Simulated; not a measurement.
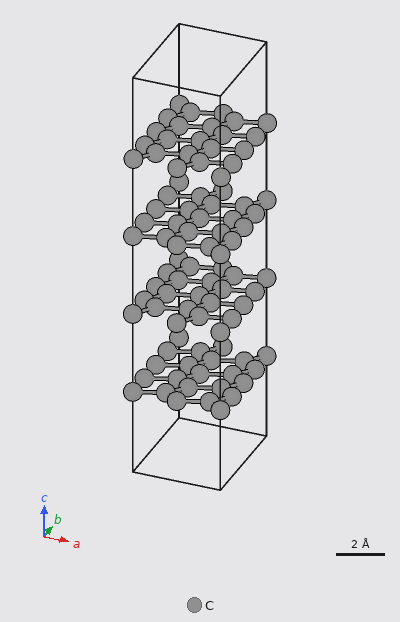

Fig. 1: The structure (ball-and-stick view of the 1 × 2 repeat of the cell, with the vacuum cut short, seen slightly off an axis). Near neighbours in the crystal (not all of them lie inside the picture): C has 3 C at 1.43 Å.

**C: single-point calculation**

C (slab, 32 atoms in the cell), computed with DFT PBE+D3(BJ), scalar-relativistic, plane waves, PAW, no spin polarisation.

The structure derives from an entry of the Crystallography Open Database. It belongs to a series of runs on one base structure; here: the slab alone at its places under the adsorbate. Figures and captions count atoms from 1; the log counts them from 0 in places.

**The input**
```yaml
crystal:
  lattice:
    - [4.93999762, 0.0, 0.0]
    - [-2.46999882, 4.27816344, 0.0]
    - [0.0, 0.0, 30.7689498099]
  atoms:
    - { symbol: C, position: [0.0, 0.0, 0.2925026709] }
    - { symbol: C, position: [-4.0e-10, 0.4999999993, 0.2925026709] }
    - { symbol: C, position: [0.5000000007, 4.0e-10, 0.2925026709] }
    - { symbol: C, position: [0.5000000004, 0.4999999996, 0.2925026709] }
    - { symbol: C, position: [0.3333333354, 0.166666665, 0.2936060539] }
    - { symbol: C, position: [0.333333335, 0.6666666643, 0.2936060539] }
    - { symbol: C, position: [0.8333333361, 0.1666666654, 0.2936060539] }
    - { symbol: C, position: [0.8333333357, 0.6666666646, 0.2936060539] }
    - { symbol: C, position: [0.0, 0.0, 0.402841174] }
    - { symbol: C, position: [-4.0e-10, 0.4999999993, 0.402841174] }
    - { symbol: C, position: [0.5000000007, 4.0e-10, 0.402841174] }
    - { symbol: C, position: [0.5000000004, 0.4999999996, 0.402841174] }
    - { symbol: C, position: [0.166666665, 0.3333333346, 0.403944557] }
    - { symbol: C, position: [0.1666666646, 0.8333333339, 0.403944557] }
    - { symbol: C, position: [0.6666666657, 0.333333335, 0.403944557] }
    - { symbol: C, position: [0.6666666654, 0.8333333343, 0.403944557] }
    - { symbol: C, position: [0.0019253082, -0.0019231906, 0.5132113328] }
    - { symbol: C, position: [0.0019241447, 0.4980758543, 0.5132123556] }
    - { symbol: C, position: [0.5019236954, -0.0019236943, 0.513212029] }
    - { symbol: C, position: [0.5019231909, 0.4980746914, 0.5132113328] }
    - { symbol: C, position: [0.3352577116, 0.1647422887, 0.5131983799] }
    - { symbol: C, position: [0.3352578079, 0.664742249, 0.513199591] }
    - { symbol: C, position: [0.8352577514, 0.1647421925, 0.513199591] }
    - { symbol: C, position: [0.8352581555, 0.6647418448, 0.5132005275] }
    - { symbol: C, position: [0.0095366171, -0.0095969133, 0.6228621546] }
    - { symbol: C, position: [0.0095617998, 0.4904381992, 0.6228781874] }
    - { symbol: C, position: [0.5095433101, -0.009543309, 0.6229259354] }
    - { symbol: C, position: [0.5095969137, 0.4904633826, 0.6228621546] }
    - { symbol: C, position: [0.1762451063, 0.3237548934, 0.622798536] }
    - { symbol: C, position: [0.1762653325, 0.8237627156, 0.6229307131] }
    - { symbol: C, position: [0.6762372841, 0.3237346672, 0.6229307131] }
    - { symbol: C, position: [0.6761804391, 0.8238195606, 0.6229435735] }
basis:
  ecutwfc: 600.0
  fft_grid_basis: typed
kpoints:
  mp_grid: { grid: [6, 6, 1] }
hamiltonian:
  xc: pbe
  dispersion: d3bj
  pseudopotentials: { kind: paw }
scf:
  occupations: { method: gaussian, width: 0.1 }
output:
  forces: true
  eigenvalues: true
  write_density: true
  volumetric_format: npy
efield:
  axis: 3
  dipole_correction: true
  ramp_width: 0.04
```

Hardware: 4 threads of Intel Xeon @ 2.50GHz (Skylake/Cascade Lake), 32 GiB of memory available, shared host.

Launch command:
```bash
dft run input.yaml --threads 4 --pin off --max-ram 8847MiB --backend cpu --events-out ev --progress --plain --runs-dir out
```

**Log**
```
Engine: dft, x86_64-unknown-linux-gnu
Pseudopotentials: kind: paw
Pseudopotential: C, paw, valence charge 4, recommended cutoff 420 eV (normal), C.paw
Functional definition: PBE
  parameter kappa = 0.804
  parameter beta = 0.06672455060314922
  exchange = pbe_x(kappa = kappa, mu = beta*pi^2/3)
  correlation = pbe_c(beta = beta)
Crystal: 32 atoms, lattice volume = 650.275 Å³
Basis set: ecut = 600 eV, 21507 PW (Γ), exchange–correlation on 80×80×500 points (8 copies of the dense FFT grid, shifted against one another)
Bands: 96, of which v1, the nominal top of the filled ones, is band 64 counted from 1 (63 counted from 0)
Symmetry: 2 space group operations
Space group: Cm (ITA 8), of the structure as read, at distance tolerance 8.7e-5 Å
k-points: 13 of 36 (time reversal used)
Non-local potential: C, projectors of the file, l = 0: 2, l = 1: 2, l = 2: 1
PAW form: soft (Blöchl's): semilocal exchange-correlation on the pseudo side does not see the compensation charge
PAW one-centre angular grid: C, 110 points (default); XC on 64 Gauss nodes
Initial density: superposition of atomic densities (neutral atoms: chi_scale 0, normalization atom), corrected by the library's trained network
Initial wavefunctions: pseudopotential atomic-orbital guess
Functional: x = pbe(κ = 0.804, μ = 0.2195149727645171), c = pbe(β = 0.06672455060314922)
SCF iter   1: F=—  HF=-8034.204514 eV  |F-HF|=—  |Δ(HF+E_count)|=         —  Δρ=2.28e-3  dr2=4.08e-2  ethr=1.77e-3  p=0.002 e·Å  D=4.67e-4 V/Å  ΔV_dip=-0.01 eV  dr2_dipole=1.43e-3  V_vac-E_F(+/−)=4.54/4.55 eV  ⟨swp⟩=15.5  Hψ=9694  notcnv=0  defer=135
efield: sawtooth ramp at fractional position 0.9377 (placed from the atoms, in the widest stretch of the axis that holds none; the zero of the levels goes with the place), width 0.0400; the density the first Hamiltonian is built on has a dipole p = 0.002 e·Å; the dipole correction subtracts the counter field D = 4.67e-4 V/Å, which shifts the + side's vacuum level by -0.01 eV against the − side's; the planar-averaged density in the ramp window peaks in size at 6.4e-7 e/Å³
preconditioner: auto → LDOS  [metal: Δε(μ)=0.029 eV  Ē_g=14.853 eV  σ=0.100 eV  W_gap=0.16  n_scr=110 (ndim 8)  ℏωp=16.5 eV  f_vac=0.555  D(μ)=2.41/eV (n_scr^D=8)  β→1.0]
SCF iter   2: F=—  HF=-8034.204178 eV  |F-HF|=—  |Δ(HF+E_count)|=   3.36e-4  Δρ=8.95e-4  dr2=1.24e-2  ethr=3.18e-5  p=-0.003 e·Å  D=-7.07e-4 V/Å  ΔV_dip=0.02 eV  dr2_dipole=3.41e-4  V_vac-E_F(+/−)=4.20/4.18 eV  ⟨swp⟩=2.2  Hψ=2267  notcnv=0  defer=247
SCF iter   3: F=—  HF=-8034.201301 eV  |F-HF|=—  |Δ(HF+E_count)|=   2.88e-3  Δρ=3.28e-4  dr2=1.90e-3  ethr=9.71e-6  p=0.001 e·Å  D=3.18e-4 V/Å  ΔV_dip=-0.01 eV  dr2_dipole=8.66e-5  V_vac-E_F(+/−)=4.31/4.32 eV  ⟨swp⟩=2.2  Hψ=1640  notcnv=0  defer=247
SCF iter   4: F=—  HF=-8034.201004 eV  |F-HF|=—  |Δ(HF+E_count)|=   2.96e-4  Δρ=7.58e-5  dr2=3.58e-5  ethr=1.48e-6  p=-0.000 e·Å  D=-6.82e-5 V/Å  ΔV_dip=0.00 eV  dr2_dipole=8.52e-7  V_vac-E_F(+/−)=4.30/4.30 eV  ⟨swp⟩=2.0  Hψ=1465  notcnv=0  defer=247
SCF iter   5: F=—  HF=-8034.200913 eV  |F-HF|=—  |Δ(HF+E_count)|=   9.14e-5  Δρ=4.52e-5  dr2=1.65e-5  ethr=2.80e-8  p=0.000 e·Å  D=3.24e-5 V/Å  ΔV_dip=-0.00 eV  dr2_dipole=2.37e-6  V_vac-E_F(+/−)=4.29/4.30 eV  ⟨swp⟩=2.0  Hψ=1797  notcnv=0  defer=244
SCF iter   6: F=—  HF=-8034.200916 eV  |F-HF|=—  |Δ(HF+E_count)|=   3.02e-6  Δρ=5.44e-6  dr2=1.18e-7  ethr=1.29e-8  p=-0.000 e·Å  D=-2.50e-5 V/Å  ΔV_dip=0.00 eV  dr2_dipole=8.08e-10  V_vac-E_F(+/−)=4.30/4.29 eV  ⟨swp⟩=2.0  Hψ=1524  notcnv=0  defer=244
SCF iter   7: F=-8034.200917 eV  HF=-8034.200917 eV  |F-HF|=1.53e-7  |Δ(HF+E_count)|=   7.49e-7  Δρ=2.27e-6  dr2=2.18e-8  ethr=7.81e-11  p=-0.000 e·Å  D=-2.58e-5 V/Å  ΔV_dip=0.00 eV  dr2_dipole=1.54e-11  V_vac-E_F(+/−)=4.30/4.30 eV  ⟨swp⟩=22.9  Hψ=9347  notcnv=0
SCF 1 converged in 7 iterations: F = -8034.200917 eV  dr2 = 2.18e-8
  greatest PAW one-centre occupation: 0.672 electrons in one spin orbital (limit 2), on the C atom at site 17 (counted from 0), in its partial waves of l = 0
SCF converged after 7 iterations
Free energy (F): -8034.200917 eV
Harris-Foulkes:  -8034.200917 eV  (|F-HF|=1.53e-7)
Internal energy: -8034.188545 eV  (E = F + TS)
E sigma→0 (E₀):  -8034.194731 eV
Entropy (-TS):   -0.012372 eV (-0.387 meV/atom)
Fermi energy:    0.605138 eV
Dipole field:    D = -0.000023 V/Å  (p = -0.000082 e·Å, saw-weighted, corrected)
Work function:   Φ+ = 4.2958 eV   Φ− = 4.2951 eV
Levels:          The Fermi level and band energies are counted from a zero that moves with the ramp; work functions are not
--- Per-component energies (eV) ---
  E_band       = -1087.609917
  E_kinetic    = 2902.574468
  E_local      = -122588.027199  (includes V_loc(G=0)·N_el)
  E_nonlocal   = 873.544356
  E_hartree    = 59920.634917
  E_xc         = -1534.320482
  E_vxc        = -1899.568550  (∫ρ·V_xc dr)
  E_paw        = -3178.784259  (= ΣΔE_a)
  E_vpaw       = -217.402738  (= ΣTr[D̂ρ^β])
  E_aug_tail   = 0.000042  (compensation charges beyond the density's cutoff)
  E_efield     = 0.000000  (sawtooth field / dipole correction)
  E_vefield    = 0.000037  (∫n·V_field dr)
  E_ewald      = 55574.556461
  E_disp       = -4.366849  (pairwise vdW)
  E_smearing   = -0.012372  (= −TS)
  E_closure    = -0.000000  (closes the sum)
  Σ components = -8034.200917   (vs F -8034.200917, Δ=0.00e0)
--- Forces (eV/Å), atoms counted from 1 ---
  atom   1  C      0.00046365    -0.00026679     0.58423418
  atom   2  C      0.00046421    -0.00026801     0.58423483
  atom   3  C      0.00046354    -0.00026762     0.58423585
  atom   4  C      0.00046287    -0.00026814     0.58423418
  atom   5  C     -0.00048736     0.00028138    -0.57713951
  atom   6  C     -0.00048575     0.00027825    -0.57713914
  atom   7  C     -0.00048384     0.00028155    -0.57713914
  atom   8  C     -0.00048537     0.00028023    -0.57713915
  atom   9  C     -0.00005172     0.00003725     0.55920005
  atom  10  C     -0.00004631     0.00002674     0.55920424
  atom  11  C     -0.00005210     0.00003008     0.55920056
  atom  12  C     -0.00005812     0.00002616     0.55920005
  atom  13  C      0.00003755    -0.00002168    -0.56694479
  atom  14  C      0.00003686    -0.00002072    -0.56692083
  atom  15  C      0.00003638    -0.00002156    -0.56692083
  atom  16  C      0.00003660    -0.00002113    -0.56692060
  atom  17  C      0.00022091    -0.00068876     0.00012431
  atom  18  C      0.00048507    -0.00028006    -0.00013800
  atom  19  C      0.00072807    -0.00042035     0.00008961
  atom  20  C      0.00070694     0.00015306     0.00012431
  atom  21  C      0.00006909    -0.00003989     0.00168580
  atom  22  C      0.00003096    -0.00007009     0.00136756
  atom  23  C      0.00007618     0.00000823     0.00136756
  atom  24  C     -0.00014697     0.00008486     0.00083200
  atom  25  C      0.00038292     0.00702304     0.00267835
  atom  26  C      0.00827151    -0.00477556    -0.00567658
  atom  27  C      0.00275730    -0.00159193    -0.00870954
  atom  28  C     -0.00589067    -0.00384314     0.00267835
  atom  29  C     -0.00167181     0.00096522     0.03963595
  atom  30  C     -0.01847551    -0.00171171    -0.00876499
  atom  31  C     -0.00775537     0.01685611    -0.00876499
  atom  32  C      0.02035950    -0.01175456    -0.01609374
  max |Σ_I F_I| component: 8.41e-5 eV/Å
--- Band table (eV; the first three rows and the last of 13) ---
  k-point 0: bands = ["-18.9623", "-18.8980", "-18.8114", "-18.7329", "-13.6777", "-13.6750", "-13.6746", "-13.6532", "-13.6514", "-13.6508", "-13.6204", "-13.6199", "-13.6161", "-13.5891", "-13.5890", "-13.5879", "-12.6093", "-12.6058", "-12.6056", "-12.5952", "-12.5948", "-12.5946", "-12.5714", "-12.5710", "-12.5677", "-12.5395", "-12.5393", "-12.5388", "-7.6807", "-7.2541", "-6.6824", "-6.1588", "-5.8024", "-5.8023", "-5.8014", "-5.7899", "-5.7899", "-5.7897", "-5.7745", "-5.7744", "-5.7742", "-5.7524", "-5.7524", "-5.7524", "-2.4254", "-2.4235", "-2.4138", "-2.4137", "-2.4074", "-2.4065", "-2.3932", "-2.3931", "-2.0504", "-2.0394", "-2.0394", "-1.8633", "-1.8437", "-1.8434", "-1.6447", "-1.6441", "-1.6229", "-1.5148", "-1.5145", "-1.4994", "2.0898", "2.1043", "2.1047", "2.1736", "2.1984", "2.1988", "2.3796", "2.3806", "2.4010", "2.6577", "2.6585", "2.6709", "4.1581", "4.2451", "5.0456", "5.6112", "5.6270", "6.6486", "6.9592", "7.8056", "7.8060", "7.8064", "7.8927", "7.8929", "7.8937", "8.0059", "8.0065", "8.0070", "8.1064", "8.1067", "8.1071", "8.1529"]
  k-point 1: bands = ["-18.7977", "-18.7340", "-18.6483", "-18.5706", "-14.9675", "-14.9205", "-14.8555", "-14.7952", "-14.0951", "-14.0946", "-14.0544", "-14.0539", "-13.9973", "-13.9967", "-13.9440", "-13.9437", "-11.9801", "-11.9800", "-11.9487", "-11.9485", "-11.9024", "-11.9020", "-11.8569", "-11.8568", "-11.1436", "-11.1113", "-11.0643", "-11.0187", "-7.4813", "-7.0573", "-6.4893", "-6.2893", "-6.2889", "-6.2754", "-6.2752", "-6.2558", "-6.2557", "-6.2311", "-6.2311", "-5.9696", "-5.6396", "-5.6276", "-5.6123", "-5.5905", "-3.0894", "-3.0768", "-3.0664", "-3.0563", "-3.0396", "-2.7755", "-2.7624", "-2.7521", "-2.7437", "-2.7276", "-2.3768", "-2.2520", "-2.2466", "-2.0381", "-2.0049", "-1.9946", "-1.6984", "-1.6869", "-1.4719", "-1.4639", "2.3046", "2.3129", "2.4341", "2.4493", "2.6692", "2.6813", "2.9367", "2.9436", "3.0267", "3.2282", "3.5127", "3.8093", "4.3774", "4.4660", "5.2706", "5.8183", "5.8495", "6.8674", "7.1647", "7.8961", "7.9793", "8.0867", "8.1800", "8.3521", "8.5347", "8.5353", "8.6252", "8.6258", "8.7437", "8.7441", "8.7680", "8.8485"]
  k-point 2: bands = ["-18.3056", "-18.2441", "-18.1610", "-18.0854", "-16.3689", "-16.3155", "-16.2425", "-16.1754", "-14.5152", "-14.5151", "-14.4704", "-14.4701", "-14.4078", "-14.4075", "-14.3495", "-14.3495", "-10.8132", "-10.8131", "-10.7845", "-10.7843", "-10.7421", "-10.7419", "-10.7002", "-10.7001", "-9.0386", "-9.0128", "-8.9739", "-8.9351", "-7.4370", "-7.4367", "-7.4198", "-7.4196", "-7.3938", "-7.3936", "-7.3643", "-7.3642", "-6.8878", "-6.4719", "-5.9160", "-5.4087", "-5.1668", "-5.1551", "-5.1404", "-5.1191", "-4.7205", "-4.7073", "-4.6889", "-4.6654", "-4.6068", "-4.2341", "-3.7414", "-3.5544", "-3.5438", "-3.5324", "-3.5137", "-3.3006", "-2.5343", "-2.5326", "-2.2290", "-2.2256", "-1.8327", "-1.8288", "-1.4987", "-1.4960", "2.8441", "2.8459", "3.0051", "3.0087", "3.2216", "3.2240", "3.4250", "3.4259", "5.0340", "5.1276", "5.1555", "5.3543", "5.6110", "5.8637", "5.9443", "6.4334", "6.5200", "7.5209", "7.6423", "7.7654", "7.7678", "8.1622", "8.2332", "8.3338", "8.3700", "8.6732", "8.8050", "8.8566", "8.9017", "9.0022", "9.0286", "9.0799"]
  k-point 12: bands = ["-17.4922", "-17.4918", "-17.4342", "-17.4334", "-17.3554", "-17.3545", "-17.2831", "-17.2828", "-14.6636", "-14.6635", "-14.6178", "-14.6176", "-14.5542", "-14.5540", "-14.4949", "-14.4948", "-9.9234", "-9.9233", "-9.9081", "-9.9081", "-9.8827", "-9.8827", "-9.8601", "-9.8601", "-8.3262", "-8.3258", "-8.3135", "-8.3134", "-8.2962", "-8.2960", "-8.2752", "-8.2751", "-6.8278", "-6.8269", "-6.8098", "-6.8089", "-6.7809", "-6.7801", "-6.7496", "-6.7494", "-5.9147", "-5.9144", "-5.5150", "-5.5145", "-4.9810", "-4.9799", "-4.4971", "-4.4963", "-4.4363", "-4.4325", "-4.4227", "-4.4222", "-4.4094", "-4.4083", "-4.3887", "-4.3885", "-2.6462", "-2.6461", "-2.3222", "-2.3219", "-1.9008", "-1.9005", "-1.5323", "-1.5322", "3.1722", "3.1726", "3.3080", "3.3085", "3.5070", "3.5071", "3.6429", "3.6431", "6.1149", "6.1150", "6.2161", "6.2167", "7.0469", "7.0473", "7.3514", "7.3520", "7.5249", "7.5258", "7.6624", "7.6653", "7.7399", "7.7407", "7.9054", "7.9071", "8.0714", "8.0716", "8.5215", "8.5226", "8.5488", "8.5489", "8.6041", "8.6046"]
```

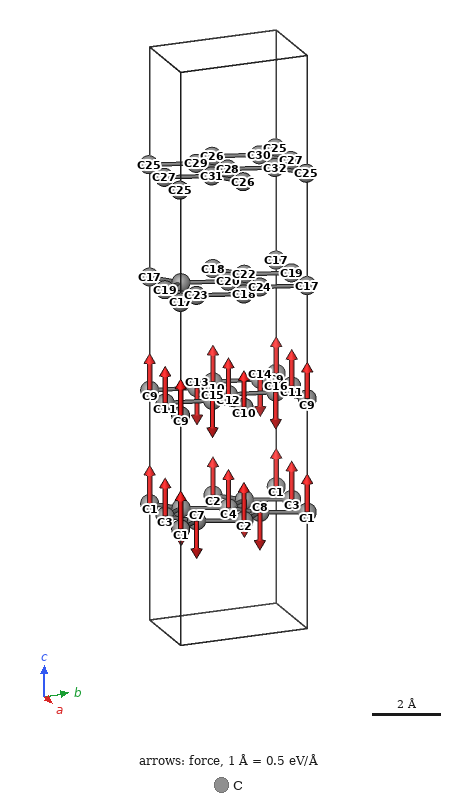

Fig. 2: Forces on the atoms as red arrows (ball-and-stick view of the cell of the calculation, with the vacuum cut short, seen slightly off an axis; atoms are numbered from 1 in the order of the input); the smallest are left out. The largest act on C1, C2, C3, C4 (0.58 eV/Å); C5, C6, C7, C8 (0.58 eV/Å); C13, C14, C15, C16 (0.57 eV/Å); C9, C10, C11, C12 (0.56 eV/Å). The geometry is not a stationary point of this energy.

**Summary**

| quantity | value |
| --- | --- |
| outcome | converged |
| electrons treated | 128 |
| free energy | −8034.2009 eV |
| work function, top face | 4.30 eV |
| work function, bottom face | 4.30 eV |
| Fermi energy | 0.605 eV |
| gap on the k-point mesh | none (metallic) |
| work function (upper face) | 4.30 eV |
| largest force (length of the vector) | 0.584 eV/Å |
| wall time | 30 s (CPU time 1.9 min) |
| peak memory | 2.6 GiB |
